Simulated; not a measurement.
# Single-point calculation of C

C (P1, 4 atoms in the cell), computed with DFT PBE, scalar-relativistic, plane waves, PAW, no spin polarisation.

The structure derives from an entry of the Crystallography Open Database. It belongs to a series of runs on one base structure; here: all atoms moved at random (sigma 0.15 A a component), cell strained at random (sigma 0.03). Figures and captions count atoms from 1; the log counts them from 0 in places.

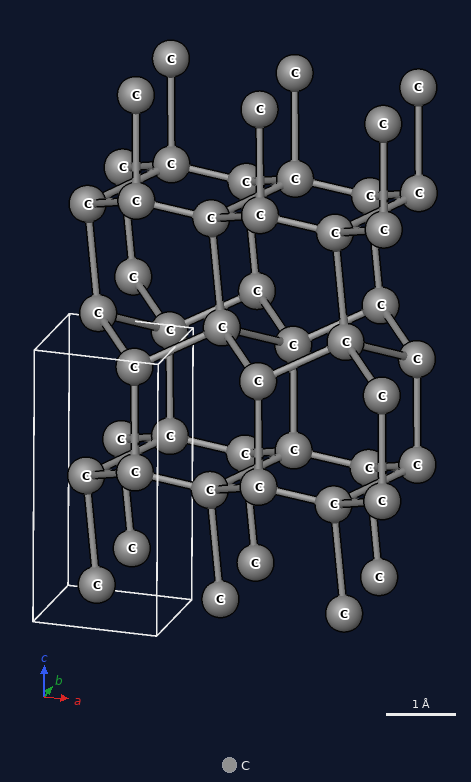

**Figure 1.** The structure as given in the input (ball-and-stick view of the cell of the calculation, repeated 3 × 2 × 2, seen slightly off an axis).

Input file:
```yaml
crystal:
  lattice:
    - [2.3892282457, 0.0138725032, 0.0561351207]
    - [-1.1826001826, 2.1463343531, 0.0295999086]
    - [0.0916689322, 0.10873961, 4.0557699358]
  atoms:
    - { symbol: C, position: [0.3227175835, 0.6774252128, 0.0623200786] }
    - { symbol: C, position: [0.7223710414, 0.337260367, 0.5425797946] }
    - { symbol: C, position: [0.2448862885, 0.6339659177, 0.4659929824] }
    - { symbol: C, position: [0.7100250866, 0.3513485025, 0.9291071444] }
basis:
  ecutwfc: 420
kpoints:
  mp_grid: { grid: [12, 12, 6] }
hamiltonian:
  xc: pbe
scf:
  occupations: { method: gaussian, width: 0.05 }
output:
  forces: true
  stress: true
  eigenvalues: true
  write_density: true
  write_potential: true
  elf: true
  volumetric_format: npy
```

Launched with:
```bash
dft run input.yaml --threads 2 --pin off --max-ram 5120MiB --backend cpu --events-out ev --progress --plain --runs-dir out
```

Output:
```
Engine: dft, x86_64-unknown-linux-gnu
Pseudopotentials: kind: paw
Pseudopotential: C, paw, valence charge 4, recommended cutoff 420 eV (normal), C.paw
Functional definition: PBE
  parameter kappa = 0.804
  parameter beta = 0.06672455060314922
  exchange = pbe_x(kappa = kappa, mu = beta*pi^2/3)
  correlation = pbe_c(beta = beta)
Crystal: 4 atoms, lattice volume = 20.839 Å³
Basis set: ecut = 420 eV, 393 PW (Γ), exchange–correlation on 32×36×60 points (8 copies of the dense FFT grid, shifted against one another)
Bands: 12, of which v1, the nominal top of the filled ones, is band 8 counted from 1 (7 counted from 0)
Symmetry: 1 space group operations
Space group: P1 (ITA 1), of the structure as read, at distance tolerance 2.8e-5 Å
k-points: 436 of 864 (time reversal used)
Non-local potential: C, projectors of the file, l = 0: 2, l = 1: 2, l = 2: 1
PAW form: soft (Blöchl's): semilocal exchange-correlation on the pseudo side does not see the compensation charge
PAW one-centre angular grid: C, 110 points (default); XC on 64 Gauss nodes
Initial density: superposition of atomic densities (neutral atoms: chi_scale 0, normalization atom), corrected by the library's trained network
Initial wavefunctions: pseudopotential atomic-orbital guess
Functional: x = pbe(κ = 0.804, μ = 0.2195149727645171), c = pbe(β = 0.06672455060314922)
SCF iter   1: F=—  HF=-997.806670 eV  |F-HF|=—  |Δ(HF+E_count)|=         —  Δρ=9.17e-3  dr2=8.36e-3  ethr=1.77e-3  ⟨swp⟩=6.4  Hψ=32248  notcnv=0
preconditioner: auto → none  [metal: Δε(μ)=0.050 eV  Ē_g=17.075 eV  σ=0.050 eV  W_gap=0.44  n_scr=2 (ndim 8)  ℏωp=32.5 eV  f_vac=0.000  D(μ)=0.09/eV (n_scr^D=0)  sad-step TF]
SCF iter   2: F=—  HF=-997.809916 eV  |F-HF|=—  |Δ(HF+E_count)|=   3.25e-3  Δρ=5.40e-3  dr2=3.52e-3  ethr=5.23e-5  ⟨swp⟩=1.1  Hψ=8764  notcnv=0
SCF iter   3: F=—  HF=-997.810834 eV  |F-HF|=—  |Δ(HF+E_count)|=   9.17e-4  Δρ=4.40e-4  dr2=2.87e-5  ethr=2.20e-5  ⟨swp⟩=2.7  Hψ=8730  notcnv=0
SCF iter   4: F=—  HF=-997.810859 eV  |F-HF|=—  |Δ(HF+E_count)|=   2.54e-5  Δρ=1.61e-4  dr2=1.11e-5  ethr=1.80e-7  ⟨swp⟩=2.2  Hψ=8250  notcnv=0
SCF iter   5: F=—  HF=-997.810855 eV  |F-HF|=—  |Δ(HF+E_count)|=   3.49e-6  Δρ=3.53e-5  dr2=1.49e-7  ethr=6.95e-8  ⟨swp⟩=2.0  Hψ=7349  notcnv=0
SCF iter   6: F=-997.810856 eV  HF=-997.810856 eV  |F-HF|=4.26e-9  |Δ(HF+E_count)|=   1.91e-8  Δρ=8.07e-6  dr2=3.31e-9  ethr=6.25e-10  ⟨swp⟩=9.9  Hψ=35963  notcnv=0
SCF 1 converged in 6 iterations: F = -997.810856 eV  dr2 = 3.31e-9
  greatest PAW one-centre occupation: 0.713 electrons in one spin orbital (limit 2), on the C atom at site 1 (counted from 0), in its partial waves of l = 0
```

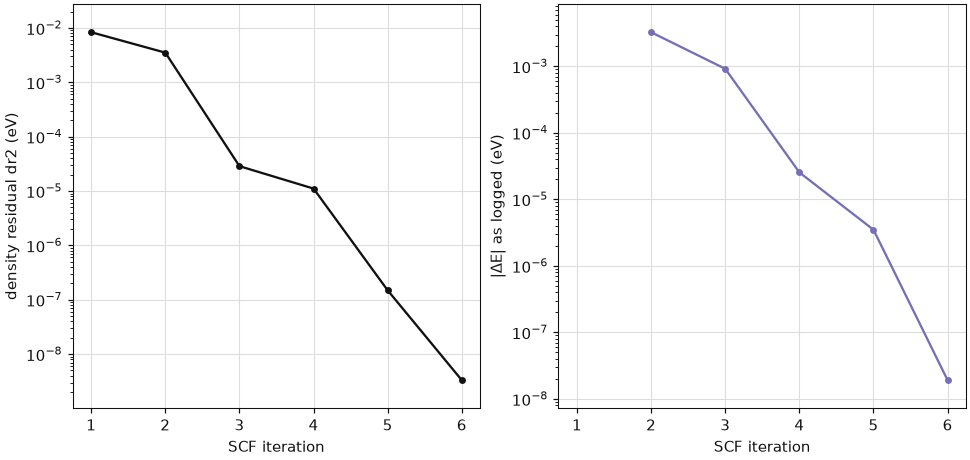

**Figure 2.** Convergence of the self-consistent field: density residual dr2 and size of the energy change against the SCF iteration. The residual falls at every step.

```
SCF converged after 6 iterations
Free energy (F): -997.810856 eV
Harris-Foulkes:  -997.810856 eV  (|F-HF|=4.26e-9)
Internal energy: -997.810738 eV  (E = F + TS)
E sigma→0 (E₀):  -997.810797 eV
Entropy (-TS):   -0.000118 eV (-0.029 meV/atom)
Fermi energy:    16.922682 eV
--- Per-component energies (eV) ---
  E_band       = 83.135837
  E_kinetic    = 387.530193
  E_local      = -257.894265  (includes V_loc(G=0)·N_el)
  E_nonlocal   = 113.660025
  E_hartree    = 58.043831
  E_xc         = -198.861425
  E_vxc        = -247.060432  (∫ρ·V_xc dr)
  E_paw        = -398.985929  (= ΣΔE_a)
  E_vpaw       = -29.187453  (= ΣTr[D̂ρ^β])
  E_aug_tail   = 0.000039  (compensation charges beyond the density's cutoff)
  E_ewald      = -701.303207
  E_smearing   = -0.000118  (= −TS)
  E_closure    = -0.000000  (closes the sum)
  Σ components = -997.810856   (vs F -997.810856, Δ=0.00e0)
--- Forces (eV/Å), atoms counted from 1 ---
  atom   1  C      3.32293276     0.26897033    -0.16140874
  atom   2  C    -23.52450249   -13.80039013    11.34205682
  atom   3  C     24.10778201    14.58163538   -12.83231524
  atom   4  C     -3.90622194    -1.05022568     1.65164791
  max |Σ_I F_I| component: 1.93e-5 eV/Å
--- Stress (GPa, compression-positive) ---
      177.029411      75.274055     -46.719894
       75.274049      78.268170     -48.482463
      -46.719929     -48.482489      57.512442
  P = ⅓ Tr σ = 104.2700 GPa (1042.700 kbar)
--- Band table (eV; the first three rows and the last of 436) ---
  k-point 0: bands = ["-8.0758", "-2.1289", "0.6487", "8.1006", "12.9314", "14.2727", "16.2686", "16.5252", "17.9950", "18.6450", "21.7686", "22.1161"]
  k-point 1: bands = ["-7.8901", "-3.2456", "2.1047", "8.1360", "12.8018", "14.3011", "14.5230", "16.3566", "17.8068", "20.0221", "21.9049", "22.1489"]
  k-point 2: bands = ["-7.3589", "-4.7786", "4.6301", "8.1302", "11.6073", "12.5352", "14.4280", "16.5382", "17.4819", "21.1282", "21.6306", "22.8124"]
  k-point 435: bands = ["-2.2568", "-0.2808", "1.7956", "2.4726", "7.0988", "9.1149", "9.6332", "12.0606", "17.4536", "20.3470", "21.6002", "22.8172"]
```

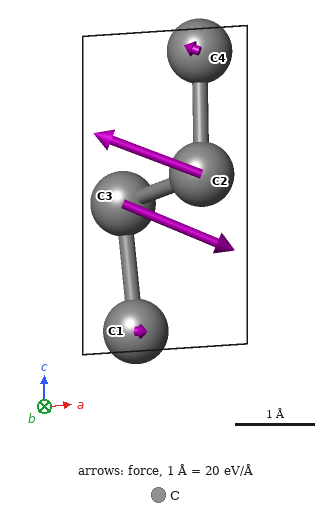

**Figure 3.** Forces on the atoms as pink arrows (ball-and-stick view of the cell of the calculation, along the b axis; atoms are numbered from 1 in the order of the input). The largest act on C3 (30.96 eV/Å); C2 (29.54 eV/Å). The geometry is not a stationary point of this energy.

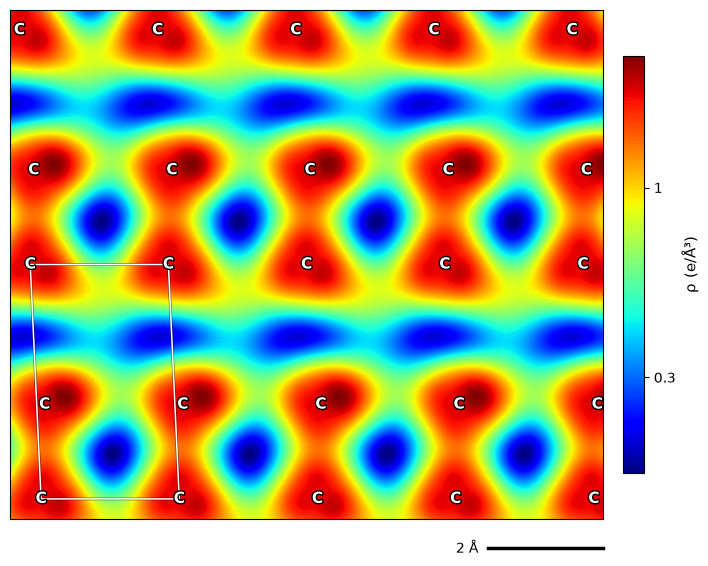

**Figure 4.** Valence charge density (pseudo) on the (010) plane of the conventional cell. Atoms in the plane: C. Away from the nuclei the density in this plane falls to 0.16 e/Å³ at its lowest. The fields are those of the smooth PAW valence density.

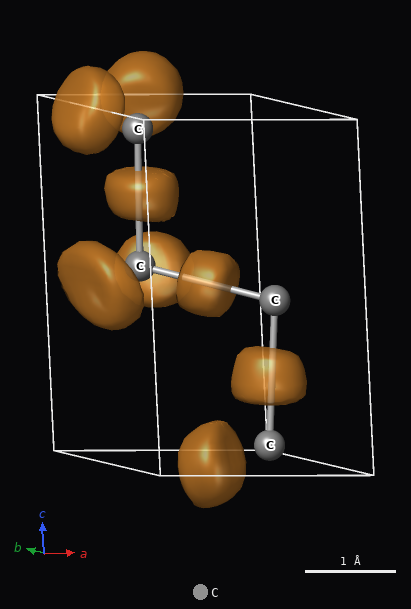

**Figure 5.** Isosurface of the electron localisation function at 0.75 (orange), seen at an oblique angle. Core shells and regions of very low density are left out. Sticks mark near contacts. The outline is the cell set on symmetry axes. Along the contacts the grid gives the following. C–C (1.13 Å): the ELF peaks at about 0.95 between the atoms (inside overlapping PAW spheres, so only a guide); a double or triple bond.

Results in brief:

```tsv
quantity	value
outcome	converged
space group (tolerance 0.01 Å)	P1 (1)
electrons treated	16
free energy	−997.8109 eV
Fermi energy	16.923 eV
gap on the k-point mesh	none (metallic)
pressure	104.27 GPa
largest force (length of the vector)	30.959 eV/Å
hardware	2 threads of Intel Xeon @ 2.50GHz (Skylake/Cascade Lake), 32 GiB of memory available, shared host
wall time	9.2 s (CPU time 18 s)
peak memory	0.48 GiB
```
